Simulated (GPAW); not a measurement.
# Optical spectrum of CaF2 (Fluorite), level by level

How far do the settings move the optical read-outs of CaF2 (Fluorite)?

Main program and level: GPAW 26.7.0; DFT, PBE, plane-wave PAW (GPAW data sets), scalar-relativistic, RPA, optical limit.

**1. Starting point**

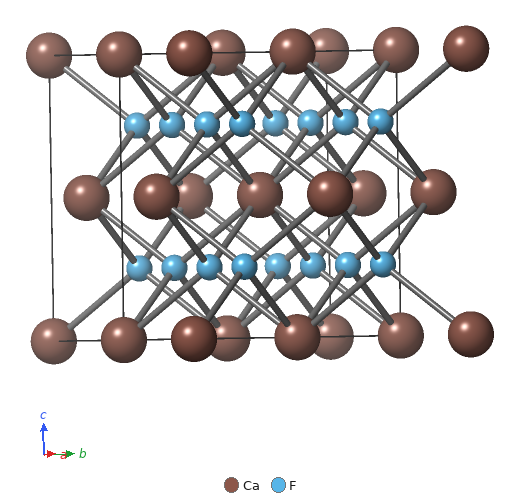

Start, viewed slightly off an axis; calcium brown, fluorine blue. 2×1×1 cells are drawn. This picture shows the conventional cell, with its axes. Some periodic images of atoms are drawn too.

Coordinates:

```cif
data_structure
_symmetry_space_group_name_H-M 'Fm-3m'
_symmetry_Int_Tables_number 225
_cell_length_a 5.4620
_cell_length_b 5.4620
_cell_length_c 5.4620
_cell_angle_alpha 90.000
_cell_angle_beta 90.000
_cell_angle_gamma 90.000
_cell_volume 162.95
loop_
_atom_site_label
_atom_site_type_symbol
_atom_site_symmetry_multiplicity
_atom_site_Wyckoff_symbol
_atom_site_fract_x
_atom_site_fract_y
_atom_site_fract_z
_atom_site_occupancy
Ca1 Ca 4 a 0.00000 0.00000 0.00000 1
F1 F 8 c 0.25000 0.25000 0.75000 1
```

**2. Bands for the response**

The response needs many more empty bands than the density does.

This step: DFT, PBE, plane-wave PAW (GPAW data sets), scalar-relativistic, bands at fixed density (GPAW 26.7.0).

Contents of nscf.py:

```python
from ase.dft.bandgap import bandgap
from gpaw import GPAW, FermiDirac

calc = GPAW('gs.gpw').fixed_density(kpts={'size': (10, 10, 10), 'gamma': True}, nbands=43, convergence={'bands': 37},
                                    occupations=FermiDirac(0.001), txt='nscf.txt')
print('gap (eV)', bandgap(calc, output=None)[0])
print('direct gap (eV)', bandgap(calc, direct=True, output=None)[0])
print('top band over the Fermi level (eV)', min(calc.get_eigenvalues(kpt=k)[36] for k in range(len(calc.get_ibz_k_points()))) - calc.get_fermi_level())
calc.write('full.gpw', mode='all')
```

Launch:

```bash
OMP_NUM_THREADS=1 python nscf.py
```

Numbers of over 12 decimals in the logs are rounded to 6 here.

The log of the run:

```text
Diagonalizing LCAO Hamiltonian
Converting LCAO to pw mode
convergence criteria:
- Maximum integral of absolute [eigenst]ate change: 4e-08 eV^2 / valence electron
maximum number of iterations: 150

SCF iterations
|iter     |      energy | eigst |  dens |
|iter:   1||             | +3.56 |       |
|iter:   2||             | +2.06 |       |
|iter:   3||             | +1.10 |       |
[...]
|iter:  10||             | -5.79 |       |
|iter:  11||             | -6.77 |       |
|iter:  12||             | -7.50c|       |
SCF steps: 12
  __  _  _
 | _ |_)|_||  |
 |__||  | ||/\| - 26.7.0

Versions:
  Python: 3.12.14
  ASE:    3.29.0
  Numpy:  2.5.5
  Scipy:  1.18.1
  Libxc:  7.0.0

Input parameters:
  mode=PW(ecut=550.0),
  convergence={'bands': 37},
  gpts=array([21, 21, 21]),
  kpts=MonkhorstPack(size=(10, 10, 10), gamma=True),
  maxiter=150,
  nbands=43,
  occupations=Occupations(name='fermi-dirac', width=0.001, fixmagmom=False),
  parallel={},
  xc=XC(name='PBE')

--- standard output ---
gap (eV) 7.277998
direct gap (eV) 7.538480
top band over the Fermi level (eV) 34.360297
```

Wall time 62 s (1 thread of Arm Neoverse V1, shared host); peak memory 0.19 GiB.

This step gave:

```
gap on the k-mesh      : 7.278 eV
direct gap on the mesh : 7.538 eV
```

**3. Dielectric function, RPA**

Transitions between filled and empty bands, summed over the zone, give the optical response, so mesh, band count and broadening shape it.

The induced potential is part of this response.

This step: DFT, PBE, plane-wave PAW (GPAW data sets), scalar-relativistic, RPA, optical limit (GPAW 26.7.0).

Contents of df.py:

```python
from gpaw.response.df import DielectricFunction

df = DielectricFunction('full.gpw', frequencies={'type': 'nonlinear', 'domega0': 0.03, 'omega2': 8},
                        ecut=70,
                        eta=0.12,
                        nbands=37,
                        txt='df.txt')
for direction in ['x']:
    df.get_dielectric_function(xc='RPA', direction=direction, filename=f'df_{direction}.csv')
```

Launch:

```bash
OMP_NUM_THREADS=1 python df.py
```

The log of the run:

```text
Using integrator: PointIntegrator
NonLinearFrequencyDescriptor(from 0.000 to 77.231 eV, 516 points)
Nonperiodic BCs:  [False False False]
Using integrator: PointIntegrator
NonLinearFrequencyDescriptor(from 0.000 to 77.231 eV, 516 points)
Nonperiodic BCs:  [False False False]

Calculating chi0 body with:
    Ground state adapter containing:
    Number of spins: 1
    Number of kpoints: 1000
    Number of irreducible kpoints: 47
    Number of completely occupied states: 12
    Number of partially occupied states: 12

    Linear response parametrization:
    q_c: [0.0, 0.0, 0.0]
[...]
Calculating chi0 optical extensions with:
    Ground state adapter containing:
    Number of spins: 1
    Number of kpoints: 1000
    Number of irreducible kpoints: 47
    Number of completely occupied states: 12
    Number of partially occupied states: 12

    Linear response parametrization:
    Number of frequency points: 516
    Planewave cutoff: 70.0
    Number of bands: 37
    Number of planewaves: 59
    Broadening (eta): 0.12
Integrating chi0 head and wings.

Symmetries of q_c:
    Direct symmetries (Uq -> q): 48
    Indirect symmetries (TUq -> q): 0
In total 48 allowed symmetries.

47 groups of equivalent kpoints. 95.3% reduction.

Integral kind: spectral function wings
```

It took 11 s on 1 thread; peak memory 0.28 GiB.

Read-outs, printed or worked out from the files:

- electronic dielectric constant ε∞, mean over x, y and z (by symmetry where fewer were run): 2.160
- main peak of Im epsilon, first axis: 10.73 eV

Values under the direct gap are tails of Lorentzian lines. Im ε, E ∥ x against photon energy; read off at these points:

| photon energy (eV) | Im ε, E ∥ x |
| --- | --- |
| 0.0 | 0 |
| 1.0 | 0.00171 |
| 2.0 | 0.00362 |
| 3.0 | 0.00596 |
| 4.0 | 0.00917 |
| 5.0 | 0.0141 |
| 6.0 | 0.0233 |
| 7.0 | 0.0482 |
| 8.0 | 0.349 |
| 9.0 | 0.742 |
| 10.0 | 3.69 |
| 10.7 | 4.18 |
| 11.0 | 3.25 |
| 12.0 | 2.06 |
| 13.0 | 0.718 |

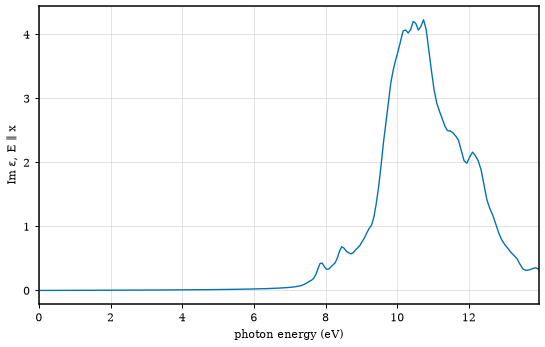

Im ε, E ∥ x, plotted against photon energy.

The Im ε, E ∥ x has its highest peak at 10.7 eV. 

**4. ALDA kernel with scissors of 2 eV**

The adiabatic LDA kernel adds short-range exchange and correlation to the response; in crystals it binds no excitons.

This step: DFT, PBE, plane-wave PAW (GPAW data sets), scalar-relativistic, linear-response TDDFT with the ALDA kernel, optical limit (GPAW 26.7.0).

df.py, as its differences from that of step 3:

```diff
@@ -6,4 +6,5 @@
                         nbands=37,
+                        eshift=2,
                         txt='df.txt')
 for direction in ['x']:
-    df.get_dielectric_function(xc='RPA', direction=direction, filename=f'df_{direction}.csv')
+    df.get_dielectric_function(xc='ALDA', direction=direction, filename=f'df_{direction}.csv')
```

Launch:

```bash
OMP_NUM_THREADS=1 python df.py
```

The log of the run:

```text
Using integrator: PointIntegrator
NonLinearFrequencyDescriptor(from 0.000 to 77.231 eV, 516 points)
Nonperiodic BCs:  [False False False]
Using integrator: PointIntegrator
NonLinearFrequencyDescriptor(from 0.000 to 77.231 eV, 516 points)
Nonperiodic BCs:  [False False False]

Calculating chi0 body with:
    Ground state adapter containing:
    Number of spins: 1
    Number of kpoints: 1000
    Number of irreducible kpoints: 47
    Number of completely occupied states: 12
    Number of partially occupied states: 12

    Linear response parametrization:
    q_c: [0.0, 0.0, 0.0]
[...]
Calculating chi0 optical extensions with:
    Ground state adapter containing:
    Number of spins: 1
    Number of kpoints: 1000
    Number of irreducible kpoints: 47
    Number of completely occupied states: 12
    Number of partially occupied states: 12

    Linear response parametrization:
    Number of frequency points: 516
    Planewave cutoff: 70.0
    Number of bands: 37
    Number of planewaves: 59
    Broadening (eta): 0.12
Integrating chi0 head and wings.

Symmetries of q_c:
    Direct symmetries (Uq -> q): 48
    Indirect symmetries (TUq -> q): 0
In total 48 allowed symmetries.

47 groups of equivalent kpoints. 95.3% reduction.

Integral kind: spectral function wings
```

Elapsed: 12 s, on 1 thread; peak memory 0.55 GiB.

Read-outs, printed or worked out from the files:

* electronic dielectric constant ε∞, mean over x, y and z (by symmetry where fewer were run): 2.087
* main peak of Im epsilon, first axis: 12.44 eV

The Im ε has structure finer than the step of the table below, so its rows give means over 1 eV, whole bins alone (the curve runs from 0 to 14.0 eV). Peaks (eV: height): base run 10.7: 4.23; ALDA kernel with scissors of 2 eV 12.4: 4.73.

The runs together. Table of Im ε by photon energy; means over each step:

| photon energy (eV) | base run | ALDA kernel with scissors of 2 eV |
| --- | --- | --- |
| 1 | 0.00172 | 0.00114 |
| 2 | 0.00364 | 0.00236 |
| 3 | 0.00600 | 0.00377 |
| 4 | 0.00924 | 0.00551 |
| 5 | 0.0143 | 0.00783 |
| 6 | 0.0238 | 0.0112 |
| 7 | 0.0563 | 0.0166 |
| 8 | 0.374 | 0.0271 |
| 9 | 0.852 | 0.0639 |
| 10 | 3.43 | 0.429 |
| 11 | 3.34 | 0.986 |
| 12 | 2.09 | 3.91 |
| 13 | 0.793 | 3.54 |

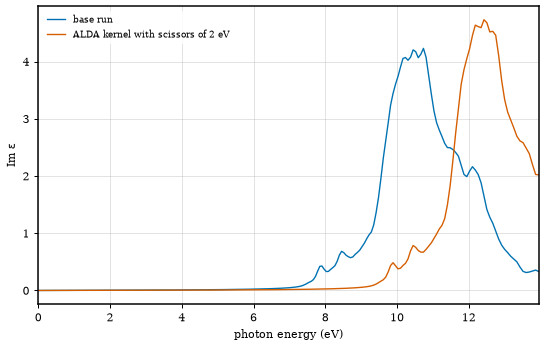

Im ε, plotted against photon energy.

ε∞ goes from 2.16 to 2.09 and the main peak goes from 10.7 to 12.4 eV, at about the same cost with the bands' step included (this step alone took 12 s, against 11 s). Kernel and scissors change together here, so their effects are mixed.

**5. Summary of results**

```yaml
electronic_dielectric_constant_eps_infinity_mean_over_x_y_and_z_by_symmetry_where_fewer_were_run_rpa: 2.16
main_peak_of_im_epsilon_first_axis: 10.7 eV
```

ε∞ moves in “ALDA kernel with scissors of 2 eV” (-3 %). On the mesh the gap is 7.28 eV and the least direct gap 7.54 eV, so on this mesh the band edges lie at different points. In the base spectrum excitons and phonon-assisted transitions are missing; PBE gaps are as a rule too small, which pulls the onset down and ε∞ up. The sum runs over mesh points, so small or evenly spaced maxima can still be ripples of the mesh. In this version of GPAW the matrix elements of the optical limit are incomplete, which can lower ε − 1 by up to a tenth where first-row anions or d states rule, and shift it by more in d metals.

[Machine, clock and banner lines and Python warnings are left out of the logs.]

[Logs are printed without paths, hosts, clocks, repeated set-up lines and the standing remarks that a program may print on its own settings, such as how far it seeks lower states.]

[Hosts, paths, dates, database ids (printed as entryN), source tags and the programs' standing remarks are cut or masked in the printed files.]
